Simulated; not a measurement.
# Zn12HS12I: geometry relaxation (part 1 of 3)

System: Zn12HS12I (slab, 26 atoms in the cell).
Method: DFT PBE+D3(BJ), scalar-relativistic, plane waves, PAW, no spin polarisation.

The structure derives from an entry of the Crystallography Open Database. The input holds or restrains some coordinates. Forces given for the steps count only the free coordinates. It belongs to a series of runs on one base structure; here: 1 HI a cell, inverted, over a bridge S-Zn site.

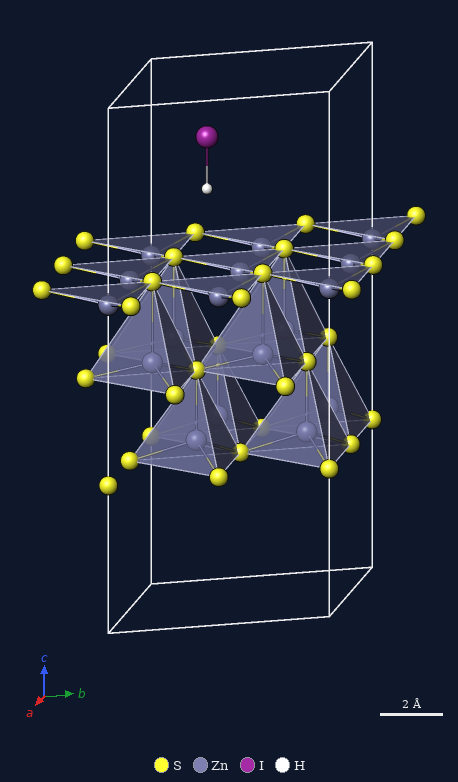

The starting structure (polyhedral view of the cell of the calculation, with the vacuum cut short, seen slightly off an axis; polyhedra are completed across the faces of the cell). An atom can appear more than once, as a periodic image.

**The input**
```yaml
crystal:
  lattice:
    - [7.601691382, 0.0, 0.0]
    - [-3.800845691, 6.5832578485, 0.0]
    - [0.0, 0.0, 26.7081994005]
  atoms:
    - { symbol: S, position: [0.5, 0.0, 0.2995334834] }
    - { symbol: S, position: [0.5, 0.5, 0.2995334834] }
    - { symbol: S, position: [0.0, 0.0, 0.2995334834] }
    - { symbol: S, position: [0.0, 0.5, 0.2995334834] }
    - { symbol: Zn, position: [0.1666666667, 0.8333333333, 0.3285824045] }
    - { symbol: Zn, position: [0.1666666667, 0.3333333333, 0.3285824045] }
    - { symbol: Zn, position: [0.6666666667, 0.8333333333, 0.3285824045] }
    - { symbol: Zn, position: [0.6666666667, 0.3333333333, 0.3285824045] }
    - { symbol: S, position: [0.6666666667, 0.8333333333, 0.4157291678] }
    - { symbol: S, position: [0.6666666667, 0.3333333333, 0.4157291678] }
    - { symbol: S, position: [0.1666666667, 0.8333333333, 0.4157291678] }
    - { symbol: S, position: [0.1666666667, 0.3333333333, 0.4157291678] }
    - { symbol: Zn, position: [0.3333333333, 0.6666666667, 0.4384795103] }
    - { symbol: Zn, position: [0.3333333333, 0.1666666667, 0.4384795103] }
    - { symbol: Zn, position: [0.8333333333, 0.6666666667, 0.4384795103] }
    - { symbol: Zn, position: [0.8333333333, 0.1666666667, 0.4384795103] }
    - { symbol: S, position: [0.8333333333, 0.6666666667, 0.5392921935] }
    - { symbol: S, position: [0.8333333333, 0.1666666667, 0.5392921935] }
    - { symbol: S, position: [0.3333333333, 0.6666666667, 0.5392921935] }
    - { symbol: S, position: [0.3333333333, 0.1666666667, 0.5392921935] }
    - { symbol: Zn, position: [0.5, 0.5, 0.5238909302] }
    - { symbol: Zn, position: [0.5, 0.0, 0.5238909302] }
    - { symbol: Zn, position: [0.0, 0.5, 0.5238909302] }
    - { symbol: Zn, position: [0.0, 0.0, 0.5238909302] }
    - { symbol: I, position: [0.4166666667, 0.3333333333, 0.6903918592] }
    - { symbol: H, position: [0.4166666667, 0.3333333333, 0.6257824868] }
basis:
  ecutwfc: 420
kpoints:
  mp_grid: { grid: [3, 3, 1] }
hamiltonian:
  xc: pbe
  dispersion: d3bj
scf:
  occupations: { method: gaussian, width: 0.05 }
output:
  forces: true
  eigenvalues: true
  write_density: true
  write_potential: true
  elf: true
  volumetric_format: npy
relax:
  adjacent_minimum: "off"
  f_tol: 0.04
  max_steps: 100
  constraints: [{ sites: [0, 1, 2, 3, 4, 5, 6, 7, 8, 9, 10, 11] }]
efield:
  axis: 3
  dipole_correction: true
  ramp_width: 0.04
```

Machine: 4 threads of AMD EPYC (Zen 3), 16 GiB of memory available, shared host.

Run as:
```bash
dft run input.yaml --threads 4 --pin off --max-ram 12288MiB --backend cpu --events-out ev --progress --plain --runs-dir out
```

**The program's output**
```
Engine: dft, x86_64-unknown-linux-gnu
Pseudopotentials: kind: paw
Pseudopotential: S, paw, valence charge 6, recommended cutoff 420 eV (normal), S.paw
Pseudopotential: Zn, paw, valence charge 12, recommended cutoff 420 eV (normal), Zn.paw
Pseudopotential: I, paw, valence charge 17, recommended cutoff 420 eV (normal), I.paw
Pseudopotential: H, paw, valence charge 1, recommended cutoff 420 eV (normal), H.paw
Functional definition: PBE
  parameter kappa = 0.804
  parameter beta = 0.06672455060314922
  exchange = pbe_x(kappa = kappa, mu = beta*pi^2/3)
  correlation = pbe_c(beta = beta)
Crystal: 26 atoms, lattice volume = 1336.582 Å³
Basis set: ecut = 420 eV, 26147 PW (Γ), exchange–correlation on 108×108×360 points (8 copies of the dense FFT grid, shifted against one another)
Bands: 143, of which v1, the nominal top of the filled ones, is band 117 counted from 1 (116 counted from 0)
Symmetry: 2 space group operations
Space group: Cm (ITA 8), of the structure as read, at distance tolerance 1.1e-4 Å
k-points: 4 of 9 (time reversal used)
Non-local potential: S, projectors of the file, l = 0: 2, l = 1: 2, l = 2: 2
Non-local potential: Zn, projectors of the file, l = 0: 2, l = 1: 2, l = 2: 3, l = 3: 1
Non-local potential: I, projectors of the file, l = 0: 2, l = 1: 2, l = 2: 2, l = 3: 2
Non-local potential: H, projectors of the file, l = 0: 2, l = 1: 1
PAW form: soft (Blöchl's): semilocal exchange-correlation on the pseudo side does not see the compensation charge
PAW one-centre angular grid: S, 110 points (default); XC on 64 Gauss nodes
PAW one-centre angular grid: Zn, 590 points (default); XC on 64 Gauss nodes
PAW one-centre angular grid: I, 590 points (default); XC on 64 Gauss nodes
PAW one-centre angular grid: H, 110 points (default); XC on 64 Gauss nodes
Initial density: superposition of atomic densities (neutral atoms: chi_scale 0, normalization atom), corrected by the library's trained network
Initial wavefunctions: pseudopotential atomic-orbital guess
Functional: x = pbe(κ = 0.804, μ = 0.2195149727645171), c = pbe(β = 0.06672455060314922)
SCF iter   1: F=—  HF=-58200.759780 eV  |F-HF|=—  |Δ(HF+E_count)|=         —  Δρ=2.15e-3  dr2=6.14e-1  ethr=1.77e-3  p=0.784 e·Å  D=1.06e-1 V/Å  ΔV_dip=-2.84 eV  dr2_dipole=1.43e-1  V_vac-E_F(+/−)=3.76/6.60 eV  ⟨swp⟩=12.2  Hψ=3390  notcnv=0  defer=23
efield: sawtooth ramp at fractional position 0.9750 (placed from the atoms, in the widest stretch of the axis that holds none; the zero of the levels goes with the place), width 0.0400; the density the first Hamiltonian is built on has a dipole p = 0.784 e·Å; the dipole correction subtracts the counter field D = 1.06e-1 V/Å, which shifts the + side's vacuum level by -2.84 eV against the − side's; the planar-averaged density in the ramp window peaks in size at 1.6e-5 e/Å³
preconditioner: auto → LDOS  [insulator: Δε(μ)=0.195 eV  Ē_g=10.112 eV  σ=0.050 eV  W_gap=0.51  n_scr=214 (ndim 8)  ℏωp=15.2 eV  f_vac=0.593  D(μ)=5.35/eV (n_scr^D=6)  ε∞_Penn≈3.3  β→1.0]
SCF iter   2: F=—  HF=-58200.788764 eV  |F-HF|=—  |Δ(HF+E_count)|=   2.90e-2  Δρ=2.56e-3  dr2=4.22e-1  ethr=2.63e-4  p=0.880 e·Å  D=1.19e-1 V/Å  ΔV_dip=-3.18 eV  dr2_dipole=2.72e-2  V_vac-E_F(+/−)=3.77/6.95 eV  ⟨swp⟩=3.2  Hψ=1023  notcnv=0  defer=79
SCF iter   3: F=—  HF=-58200.716740 eV  |F-HF|=—  |Δ(HF+E_count)|=   7.20e-2  Δρ=6.55e-4  dr2=2.32e-2  ethr=1.80e-4  p=0.841 e·Å  D=1.14e-1 V/Å  ΔV_dip=-3.04 eV  dr2_dipole=2.80e-3  V_vac-E_F(+/−)=3.66/6.70 eV  ⟨swp⟩=2.2  Hψ=861  notcnv=0  defer=79
SCF iter   4: F=—  HF=-58200.713994 eV  |F-HF|=—  |Δ(HF+E_count)|=   2.75e-3  Δρ=3.68e-4  dr2=5.25e-3  ethr=9.93e-6  p=0.842 e·Å  D=1.14e-1 V/Å  ΔV_dip=-3.05 eV  dr2_dipole=1.33e-3  V_vac-E_F(+/−)=3.64/6.69 eV  ⟨swp⟩=2.0  Hψ=1039  notcnv=0  defer=79
SCF iter   5: F=—  HF=-58200.713450 eV  |F-HF|=—  |Δ(HF+E_count)|=   5.44e-4  Δρ=1.10e-4  dr2=6.31e-4  ethr=2.24e-6  p=0.846 e·Å  D=1.15e-1 V/Å  ΔV_dip=-3.06 eV  dr2_dipole=7.61e-5  V_vac-E_F(+/−)=3.63/6.69 eV  ⟨swp⟩=2.0  Hψ=859  notcnv=0  defer=79
SCF iter   6: F=—  HF=-58200.713406 eV  |F-HF|=—  |Δ(HF+E_count)|=   4.46e-5  Δρ=6.22e-5  dr2=1.18e-4  ethr=2.69e-7  p=0.847 e·Å  D=1.15e-1 V/Å  ΔV_dip=-3.06 eV  dr2_dipole=2.70e-5  V_vac-E_F(+/−)=3.63/6.69 eV  ⟨swp⟩=2.0  Hψ=929  notcnv=0  defer=79
SCF iter   7: F=-58200.713383 eV  HF=-58200.713398 eV  |F-HF|=1.52e-5  |Δ(HF+E_count)|=   7.81e-6  Δρ=3.00e-5  dr2=2.45e-5  ethr=1.71e-8  p=0.848 e·Å  D=1.15e-1 V/Å  ΔV_dip=-3.07 eV  dr2_dipole=4.97e-7  V_vac-E_F(+/−)=3.62/6.69 eV  ⟨swp⟩=24.2  Hψ=7227  notcnv=0
SCF 1 converged in 7 iterations: F = -58200.713383 eV  dr2 = 2.45e-5
  greatest PAW one-centre occupation: 0.999 electrons in one spin orbital (limit 2), on the I atom at site 24 (counted from 0), in its partial waves of l = 2
relax step   1: F+E_penalty+E_count = -58200.71338250 eV  Δ(F+E_penalty+E_count) = +0.000e0 eV  max|allowed force component| = 1.283e0 eV/Å  Δτ_max = 0.0000 Å  (7 SCF iters, dr2 threshold 4.00e-5 eV, accepted)
Initial density: handed on by an earlier stage of this run
Initial wavefunctions: those handed on with the density
iter 1 solved again at ethr=4.68e-5 eV; its pass at ethr=3.10e-3 eV (dr2=1.10e-1 eV) is discarded
SCF iter   1: F=—  HF=-58200.771687 eV  |F-HF|=—  |Δ(HF+E_count)|=         —  Δρ=4.00e-3  dr2=1.14e-1  ethr=4.68e-5  p=0.848 e·Å  D=1.15e-1 V/Å  ΔV_dip=-3.07 eV  dr2_dipole=4.68e-3  V_vac-E_F(+/−)=3.62/6.68 eV  ⟨swp⟩=2.0  Hψ=2344  notcnv=0  defer=78
efield: sawtooth ramp at fractional position 0.9750 (handed on by an earlier solve), width 0.0400; the density the first Hamiltonian is built on has a dipole p = 0.848 e·Å; the dipole correction subtracts the counter field D = 1.15e-1 V/Å, which shifts the + side's vacuum level by -3.07 eV against the − side's; the planar-averaged density in the ramp window peaks in size at 2.1e-6 e/Å³
preconditioner: auto → LDOS  [insulator: Δε(μ)=0.228 eV  Ē_g=10.091 eV  σ=0.050 eV  W_gap=0.66  n_scr=214 (ndim 8)  ℏωp=15.2 eV  f_vac=0.594  D(μ)=8.37/eV (n_scr^D=38)  ε∞_Penn≈3.3  β→1.0]
SCF iter   2: F=—  HF=-58200.805748 eV  |F-HF|=—  |Δ(HF+E_count)|=   3.41e-2  Δρ=2.71e-3  dr2=1.73e-1  ethr=4.68e-5  p=0.957 e·Å  D=1.30e-1 V/Å  ΔV_dip=-3.46 eV  dr2_dipole=6.30e-3  V_vac-E_F(+/−)=3.23/6.69 eV  ⟨swp⟩=3.2  Hψ=1208  notcnv=0  defer=78
SCF iter   3: F=—  HF=-58200.751578 eV  |F-HF|=—  |Δ(HF+E_count)|=   5.42e-2  Δρ=3.74e-4  dr2=1.68e-3  ethr=4.68e-5  p=0.873 e·Å  D=1.18e-1 V/Å  ΔV_dip=-3.16 eV  dr2_dipole=3.05e-5  V_vac-E_F(+/−)=3.53/6.69 eV  ⟨swp⟩=3.0  Hψ=1208  notcnv=0  defer=78
SCF iter   4: F=—  HF=-58200.751123 eV  |F-HF|=—  |Δ(HF+E_count)|=   4.55e-4  Δρ=6.66e-5  dr2=6.78e-5  ethr=7.20e-7  p=0.877 e·Å  D=1.19e-1 V/Å  ΔV_dip=-3.17 eV  dr2_dipole=4.08e-6  V_vac-E_F(+/−)=3.52/6.69 eV  ⟨swp⟩=2.8  Hψ=1080  notcnv=0  defer=78
SCF iter   5: F=-58200.751113 eV  HF=-58200.751147 eV  |F-HF|=3.33e-5  |Δ(HF+E_count)|=   2.33e-5  Δρ=4.34e-5  dr2=2.98e-5  ethr=2.90e-8  p=0.877 e·Å  D=1.19e-1 V/Å  ΔV_dip=-3.17 eV  dr2_dipole=1.01e-7  V_vac-E_F(+/−)=3.52/6.69 eV  ⟨swp⟩=21.5  Hψ=7087  notcnv=0
SCF 2 converged in 5 iterations: F = -58200.751113 eV  dr2 = 2.98e-5
relax step   2: F+E_penalty+E_count = -58200.75111337 eV  Δ(F+E_penalty+E_count) = -3.773e-2 eV  max|allowed force component| = 1.214e0 eV/Å  Δτ_max = 0.1936 Å  (5 SCF iters, dr2 threshold 1.00e-4 eV, accepted)
[... from here on the SCF iterations and repeated set-up lines of each step are left out, up to the last step ...]
SCF 3 converged in 5 iterations: F = -58200.792166 eV  dr2 = 3.04e-5
relax step   3: F+E_penalty+E_count = -58200.79216609 eV  Δ(F+E_penalty+E_count) = -4.105e-2 eV  max|allowed force component| = 1.540e-1 eV/Å  Δτ_max = 0.1347 Å  (5 SCF iters, dr2 threshold 9.22e-5 eV, accepted)
SCF 4 converged in 9 iterations: F = -58200.806442 eV  dr2 = 2.72e-8
relax step   4: F+E_penalty+E_count = -58200.80644164 eV  Δ(F+E_penalty+E_count) = -1.428e-2 eV  max|allowed force component| = 2.521e-1 eV/Å  Δτ_max = 0.1948 Å  (9 SCF iters, accepted)
SCF 5 converged in 9 iterations: F = -58200.817629 eV  dr2 = 2.88e-8
relax step   5: F+E_penalty+E_count = -58200.81762852 eV  Δ(F+E_penalty+E_count) = -1.119e-2 eV  max|allowed force component| = 5.016e-1 eV/Å  Δτ_max = 0.1965 Å  (9 SCF iters, dr2 threshold 3.97e-6 eV, accepted)
SCF 6 converged in 5 iterations: F = -58200.863180 eV  dr2 = 3.96e-5
relax step   6: F+E_penalty+E_count = -58200.86318026 eV  Δ(F+E_penalty+E_count) = -4.555e-2 eV  max|allowed force component| = 1.954e-1 eV/Å  Δτ_max = 0.2000 Å  (5 SCF iters, dr2 threshold 1.00e-4 eV, accepted)
SCF 7 converged in 7 iterations: F = -58200.914751 eV  dr2 = 4.65e-6
relax step   7: F+E_penalty+E_count = -58200.91475121 eV  Δ(F+E_penalty+E_count) = -5.157e-2 eV  max|allowed force component| = 1.464e-1 eV/Å  Δτ_max = 0.1929 Å  (7 SCF iters, dr2 threshold 5.79e-6 eV, accepted)
SCF 8 converged in 10 iterations: F = -58200.947660 eV  dr2 = 1.31e-6
relax step   8: F+E_penalty+E_count = -58200.94766025 eV  Δ(F+E_penalty+E_count) = -3.291e-2 eV  max|allowed force component| = 1.913e-1 eV/Å  Δτ_max = 0.1938 Å  (10 SCF iters, dr2 threshold 3.25e-6 eV, accepted)
SCF 9 converged in 10 iterations: F = -58200.971399 eV  dr2 = 8.50e-6
relax step   9: F+E_penalty+E_count = -58200.97139941 eV  Δ(F+E_penalty+E_count) = -2.374e-2 eV  max|allowed force component| = 1.254e-1 eV/Å  Δτ_max = 0.1949 Å  (10 SCF iters, dr2 threshold 2.05e-5 eV, accepted)
SCF 10 converged in 8 iterations: F = -58200.982518 eV  dr2 = 1.41e-6
relax step  10: F+E_penalty+E_count = -58200.98251791 eV  Δ(F+E_penalty+E_count) = -1.112e-2 eV  max|allowed force component| = 5.911e-2 eV/Å  Δτ_max = 0.1366 Å  (8 SCF iters, dr2 threshold 6.76e-6 eV, accepted)
SCF 11 converged in 13 iterations: F = -58200.993072 eV  dr2 = 8.11e-8
relax step  11: F+E_penalty+E_count = -58200.99307183 eV  Δ(F+E_penalty+E_count) = -1.055e-2 eV  max|allowed force component| = 6.407e-2 eV/Å  Δτ_max = 0.1951 Å  (13 SCF iters, accepted)
SCF 12 converged in 13 iterations: F = -58201.017969 eV  dr2 = 6.78e-8
relax step  12: F+E_penalty+E_count = -58201.01796859 eV  Δ(F+E_penalty+E_count) = -2.490e-2 eV  max|allowed force component| = 1.178e-1 eV/Å  Δτ_max = 0.1937 Å  (13 SCF iters, accepted)
SCF 13 converged in 8 iterations: F = -58201.055872 eV  dr2 = 6.62e-6
relax step  13: F+E_penalty+E_count = -58201.05587191 eV  Δ(F+E_penalty+E_count) = -3.790e-2 eV  max|allowed force component| = 1.574e-1 eV/Å  Δτ_max = 0.1953 Å  (8 SCF iters, dr2 threshold 1.39e-5 eV, accepted)
SCF 14 converged in 8 iterations: F = -58201.100565 eV  dr2 = 4.70e-6
relax step  14: F+E_penalty+E_count = -58201.10056533 eV  Δ(F+E_penalty+E_count) = -4.469e-2 eV  max|allowed force component| = 1.375e-1 eV/Å  Δτ_max = 0.1963 Å  (8 SCF iters, dr2 threshold 2.48e-5 eV, accepted)
SCF 15 converged in 9 iterations: F = -58201.157931 eV  dr2 = 7.96e-6
relax step  15: F+E_penalty+E_count = -58201.15793101 eV  Δ(F+E_penalty+E_count) = -5.737e-2 eV  max|allowed force component| = 1.693e-1 eV/Å  Δτ_max = 0.1950 Å  (9 SCF iters, dr2 threshold 1.44e-5 eV, accepted)
SCF 16 converged in 12 iterations: F = -58201.213384 eV  dr2 = 1.65e-5
relax step  16: F+E_penalty+E_count = -58201.21338419 eV  Δ(F+E_penalty+E_count) = -5.545e-2 eV  max|allowed force component| = 2.310e-1 eV/Å  Δτ_max = 0.1962 Å  (12 SCF iters, dr2 threshold 2.19e-5 eV, accepted)
SCF 17 converged in 11 iterations: F = -58201.246547 eV  dr2 = 3.57e-5
relax step  17: F+E_penalty+E_count = -58201.24654729 eV  Δ(F+E_penalty+E_count) = -3.316e-2 eV  max|allowed force component| = 1.913e-1 eV/Å  Δτ_max = 0.1919 Å  (11 SCF iters, dr2 threshold 5.34e-5 eV, accepted)
SCF 18 converged in 10 iterations: F = -58201.248750 eV  dr2 = 2.43e-5
relax step  18: F+E_penalty+E_count = -58201.24874977 eV  Δ(F+E_penalty+E_count) = -2.202e-3 eV  max|allowed force component| = 1.578e-1 eV/Å  Δτ_max = 0.1960 Å  (10 SCF iters, dr2 threshold 2.51e-5 eV, accepted)
SCF 19 converged in 8 iterations: F = -58201.257927 eV  dr2 = 1.10e-5
relax step  19: F+E_penalty+E_count = -58201.25792718 eV  Δ(F+E_penalty+E_count) = -9.177e-3 eV  max|allowed force component| = 9.628e-2 eV/Å  Δτ_max = 0.0691 Å  (8 SCF iters, dr2 threshold 1.70e-5 eV, accepted)
SCF 20 converged in 9 iterations: F = -58201.258821 eV  dr2 = 2.22e-6
relax step  20: F+E_penalty+E_count = -58201.25882061 eV  Δ(F+E_penalty+E_count) = -8.934e-4 eV  max|allowed force component| = 4.619e-2 eV/Å  Δτ_max = 0.0805 Å  (9 SCF iters, dr2 threshold 3.45e-6 eV, accepted)
SCF 21 converged in 12 iterations: F = -58201.260279 eV  dr2 = 5.61e-8
relax step  21: F+E_penalty+E_count = -58201.26027931 eV  Δ(F+E_penalty+E_count) = -1.459e-3 eV  max|allowed force component| = 1.512e-2 eV/Å  Δτ_max = 0.0777 Å  (12 SCF iters, accepted)
SCF 22 converged in 13 iterations: F = -58201.260840 eV  dr2 = 4.16e-8
relax step  22: F+E_penalty+E_count = -58201.26084038 eV  Δ(F+E_penalty+E_count) = -5.611e-4 eV  max|allowed force component| = 9.447e-3 eV/Å  Δτ_max = 0.0689 Å  (13 SCF iters, accepted)
SCF 23 converged in 12 iterations: F = -58201.261351 eV  dr2 = 5.96e-8
relax step  23: F+E_penalty+E_count = -58201.26135127 eV  Δ(F+E_penalty+E_count) = -5.109e-4 eV  max|allowed force component| = 9.523e-3 eV/Å  Δτ_max = 0.1271 Å  (12 SCF iters, accepted)
```

Run time: the PBE+D3(BJ) relaxation behind this (26 atoms in its input) took 14 min on 4 threads of AMD EPYC 7R43 (Zen 3). The machine was shared, so the time is rough. The program was a development build.
